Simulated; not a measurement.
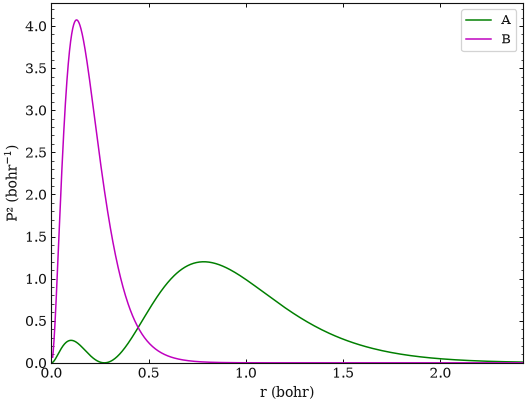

System: the O⁴⁺ ion, configuration [He] 2s2. Theory: non-relativistic Kohn-Sham, PBE, spin-polarised, spherical densities, point nucleus (computed with the in-house radial solver).

The plot shows the radial probability densities P² of 1s and 2s.

Q: Which curve belongs to which orbital?

Answer: A is 2s; B is 1s. 1s: outer maximum at 0.129 bohr, ⟨r⟩ = 0.199 bohr, 0 nodes, eigenvalue −620.0 eV; 2s: outer maximum at 0.783 bohr, ⟨r⟩ = 0.932 bohr, 1 node, eigenvalue −102.6 eV.

The run behind this took 0.08 s (wall time) on one thread of Arm Neoverse N1. The host was shared with other jobs.
